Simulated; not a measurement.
**GeSi3H9O3F: single-point calculation**

System: GeSi3H9O3F, multiplicity 3, SMILES [F][Ge]([O][SiH3])([O][SiH3])[O][SiH3].
Method: ROKS wB97/ANO-RCC-VTZP.

The geometry was changed on purpose from one at this level: PBE0-D4/def2-TZVP. Figures and captions count atoms from 1; the log counts them from 0 in places.

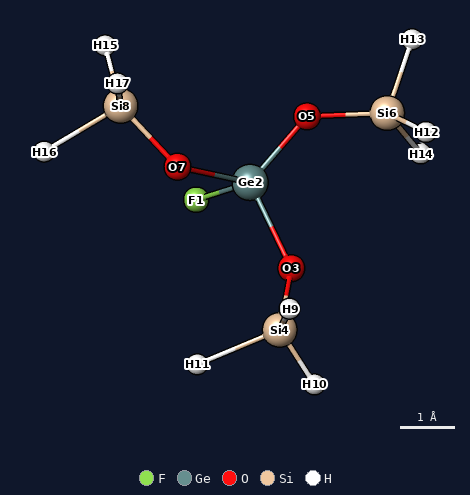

Figure 1. The structure as given in the input (ball-and-stick view, seen at a tilt; atoms are numbered from 1 in the order of the input). Sticks mark near contacts. Bond lengths as drawn: F–Ge 1.68 Å, Ge–O 1.63 to 2.06 Å, H–Si 1.23 to 1.70 Å and O–Si 1.50 to 1.59 Å.

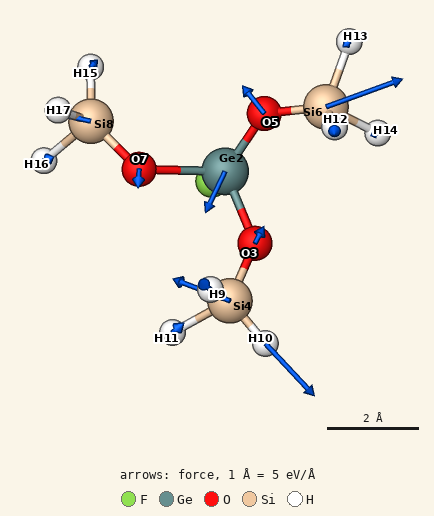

Figure 2. Forces on the atoms as blue arrows (ball-and-stick view, seen at a tilt; atoms are numbered from 1 in the order of the input); the smallest are left out. The largest act on Si6 (9.20 eV/Å); H10 (8.09 eV/Å); Si4 (7.82 eV/Å); Ge2 (5.24 eV/Å), among others. The geometry is not a stationary point of this energy.

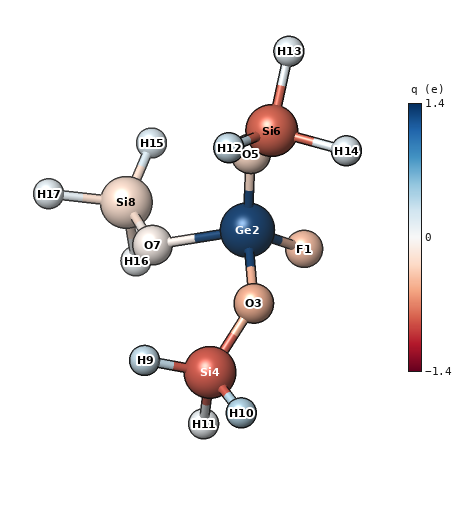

Figure 3. Mulliken charges, as the colour of each atom (ball-and-stick view, seen at a tilt; atoms are numbered from 1 in the order of the input; Mulliken charges depend strongly on the basis). By element: F −0.46, Ge +1.36, O −0.50 to −0.10, Si −0.87 to −0.27 and H +0.08 to +0.41 e.

The input and output of the run follow.

**Input file**
```yaml
crystal:
  periodic: [false, false, false]
  atoms:
    - {symbol: F, position_ang: [-1.927167, 0.834680, 0.995990]}
    - {symbol: Ge, position_ang: [-0.613754, 0.398137, 0.052391]}
    - {symbol: O, position_ang: [-1.042865, -1.244219, -0.609966]}
    - {symbol: Si, position_ang: [-0.681622, -2.760513, -0.274921]}
    - {symbol: O, position_ang: [-0.050903, 1.433563, -1.074324]}
    - {symbol: Si, position_ang: [-0.059929, 1.423874, -2.575616]}
    - {symbol: O, position_ang: [0.821592, -0.005127, 1.478587]}
    - {symbol: Si, position_ang: [1.385811, 1.038540, 2.481663]}
    - {symbol: H, position_ang: [0.619093, -3.059999, -0.402708]}
    - {symbol: H, position_ang: [-1.392078, -3.563147, -0.884638]}
    - {symbol: H, position_ang: [-1.117130, -3.162075, 1.287864]}
    - {symbol: H, position_ang: [0.742665, 0.516711, -3.212691]}
    - {symbol: H, position_ang: [0.170502, 2.848969, -3.139002]}
    - {symbol: H, position_ang: [-1.449449, 1.311286, -3.228006]}
    - {symbol: H, position_ang: [1.228694, 2.446217, 2.665876]}
    - {symbol: H, position_ang: [0.632814, 0.571072, 3.928769]}
    - {symbol: H, position_ang: [2.853779, 0.688099, 2.603213]}
basis:
  gaussian: {orbitals: ANO-RCC-VTZP}
magnetization: {spin_polarized: false, initial_magnetization: 2}
hamiltonian: {xc: {name: wB97}}
output: {forces: true}
```

Launch command:
```bash
dft run in.yaml --threads 4 --pin off --events-out ev --progress --plain --max-ram 66560MiB --backend cuda --devices 0, --max-vram 37GiB
```

**What the program printed**
```
Functional definition: wB97
  name "wB97"
  cite "Chai & Head-Gordon, J. Chem. Phys. 128, 084106 (2008) doi:10.1063/1.2834918"
  cite "Becke, J. Chem. Phys. 107, 8554 (1997) doi:10.1063/1.475007"
  parameter omega = 0.4/bohr
  parameter cx1 = 1.13116
  parameter cx2 = -2.74915
  parameter cx3 = 12.0900
  parameter cx4 = -5.71642
  parameter css1 = -2.55352
  parameter css2 = 11.8926
  parameter css3 = -26.9452
  parameter css4 = 17.0927
  parameter cos1 = 3.99051
  parameter cos2 = -17.0066
  parameter cos3 = 1.07292
  parameter cos4 = 8.88211
  # The coefficients of nought are those of the uniform gas.
  exchange = spin_sum(e_x_unif_sr(omega)*poly(b97_u_x, 1, cx1, cx2, cx3, cx4)) + exact_x_lr(omega)
  correlation = spin_sum(e_c_pw_same_spin*poly(b97_u_same, 1, css1, css2, css3, css4))
      + integral(e_c_pw_opposite_spin*poly(b97_u_opposite, 1, cos1, cos2, cos3, cos4))
2858 factors; their error is unknown
965 factors; integrals over basis functions are off by at most 4.8e-5 eV
mean field evaluation 1: about -89797.3311 eV, gradient 8.9e1 eV
mean field evaluation 2: about -89769.6890 eV, gradient 1.3e2 eV
mean field evaluation 4: about -89810.3293 eV, gradient 1.1e1 eV
mean field evaluation 8: about -89811.0173 eV, gradient 1.4e0 eV
mean field evaluation 16: about -89810.9956 eV, gradient 4.3e-2 eV
mean field evaluation 32: about -89797.2483 eV, gradient 8.9e1 eV
mean field -89810.99567960 eV, -3300.4932151460 hartree, gradient 7.1e-6 eV, S^2 2.000000; 4 other end points of the search recorded, 0 dependent functions left out
the calculation of the forces begins
reference -89810.99565802 eV, -3300.4932143528 hartree; 59, 57 occupied and 332, 334 virtual orbitals, 2858 factors
Total energy: -89810.99565802 eV, -3300.4932143528 hartree
Relativity: scalar
Atom 0 at    -1.927167     0.834680     0.995990 Å, force    -2.851075     1.075557     1.256490 eV/Å
Atom 1 at    -0.613754     0.398137     0.052391 Å, force    -0.398185    -4.705390     2.280567 eV/Å
Atom 2 at    -1.042865    -1.244219    -0.609966 Å, force    -0.346891     2.228474    -0.834758 eV/Å
Atom 3 at    -0.681622    -2.760513    -0.274921 Å, force     0.525374     3.290739     7.071998 eV/Å
Atom 4 at    -0.050903     1.433563    -1.074324 Å, force     1.272247     3.202664     2.416133 eV/Å
Atom 5 at    -0.059929     1.423874    -2.575616 Å, force    -2.739701     3.696551    -7.964710 eV/Å
Atom 6 at     0.821592    -0.005127     1.478587 Å, force     0.224517    -2.526282    -0.154075 eV/Å
Atom 7 at     1.385811     1.038540     2.481663 Å, force     2.104059     0.662564     4.164121 eV/Å
Atom 8 at     0.619093    -3.059999    -0.402708 Å, force     3.536566    -0.633437    -0.408103 eV/Å
Atom 9 at    -1.392078    -3.563147    -0.884638 Å, force    -4.537045    -5.021866    -4.426429 eV/Å
Atom 10 at    -1.117130    -3.162075     1.287864 Å, force     0.745482     0.713413    -1.766425 eV/Å
Atom 11 at     0.742665     0.516711    -3.212691 Å, force     1.758863    -1.816873    -0.894150 eV/Å
Atom 12 at     0.170502     2.848969    -3.139002 Å, force     0.479248    -0.854166     0.554416 eV/Å
Atom 13 at    -1.449449     1.311286    -3.228006 Å, force     0.509410    -0.487631     0.689971 eV/Å
Atom 14 at     1.228694     2.446217     2.665876 Å, force    -0.493280     1.068114    -0.582397 eV/Å
Atom 15 at     0.632814     0.571072     3.928769 Å, force     0.686587     0.001017    -1.585256 eV/Å
Atom 16 at     2.853779     0.688099     2.603213 Å, force    -0.476176     0.106551     0.182605 eV/Å
Dipole moment:     0.865385     0.313164     0.646598 e Å
```

**Summary**

```csv
quantity,value
outcome,converged
total energy,−89810.9957 eV
⟨S²⟩,2.000
SCF solution under orbital rotations,stable
largest force (length of the vector),9.198 eV/Å
dipole moment,5.40 D
hardware,"4 CPU threads and a GPU, shared host"
wall time,21 s (CPU time 45 s)
peak memory,1.8 GiB
```

Hardware: one NVIDIA H100 GPU, with 4 threads of AMD EPYC 7R13. The machine and GPU were shared, and the program was a development build.
